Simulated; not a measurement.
## Mg2Ge (Fm-3m): energy less the reference against strain, fitted and tested on a withheld row

The database entry behind the starting cell differs from later determinations by our own check (0.1 to 0.3 % short, probably kX units), so it need not match the best structure at ambient conditions.

System: Mg2Ge (Fm-3m), 2 Mg and 1 Ge in the cell. From the study “Mg2Ge (Fm-3m): modes against biaxial strain in the (001) plane”.

Method: DFT PBEsol, scalar-relativistic, plane waves, PAW; PAW set soft_1. Settings shared by all rows: cutoff 420 eV, Gaussian occupations, smearing width 0.01 eV. The PAW files were made for PBE; the program adapts parts of them to the functional of the run, but their partial waves stay those of PBE, an approximation that was not tested in this session. Only the zone centre was solved, so an instability at another wavevector cannot show here.

Stress is positive in compression; energies are extrapolated to zero smearing, and E0 is that at rest; the edges not held and the atoms are relaxed in each cell; all runs use 12×12×12 k points and Gaussian smearing of 0.01 eV.

Computed values, one withheld:

```csv
strain (%),energy less the reference (meV/atom)
-4,29.45
-3,16.22
-2,7.07
-1,1.74
0,0.00
1,1.65
2,?
3,14.26
4,24.84
```

Q: Fit the rows given and predict the energy less the reference at strain = 2 %.

**Law.** Counted from rest, the energy starts with the square of the strain, and a cubic term holds the first anharmonic part. In symbols, E = c2 x² + c3 x³, x in %, with energy less the reference in meV/atom.

**Fit.** Least squares on 7 rows gives c2 = 1.6958 and c3 = -0.036059.

```csv
strain (%),computed,fit,computed − fit
-4,29.45,29.441,0.009
-3,16.22,16.236,-0.016
-2,7.07,7.072,-0.002
-1,1.74,1.732,0.008
1,1.65,1.660,-0.010
3,14.26,14.289,-0.029
4,24.84,24.825,0.015
```

The cubic term is negative, so stretching costs less than compression of the same size.

**Prediction.** At strain = 2 % the law predicts 6.495 meV/atom. The computed value is 6.47 meV/atom, 0.025 below the prediction. The row lies between fitted rows, so this is an interpolation. The miss is 1.7 times the rms residual of the fit, 0.015.

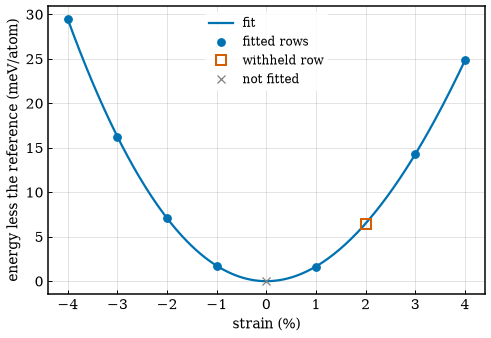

The rows, the fitted law and the withheld row.

Wall times in the study that this comes from, which may hold more runs than are used here (PBEsol, Mg2Ge, 3 atoms, cutoff 420 eV), all on 4 threads of AMD EPYC 9R14 (Zen 4), shared host:

| run | k-mesh | runs | wall time |
| --- | --- | --- | --- |
| cell relaxation | 10×10×10 | 1 | 2.3 s |
| cell relaxation | 12×12×12 | 9 | 2 to 7.9 s each |
| DFPT phonons | 12×12×12 | 9 | 9.7 to 30 s each |

[Logs are printed without paths, hosts, clocks, repeated set-up lines and the standing remarks that a program may print on its own settings, such as how far it seeks lower states.]

[Hosts, paths, dates, database ids (printed as entryN), source tags and the programs' standing remarks are cut or masked in the printed files.]
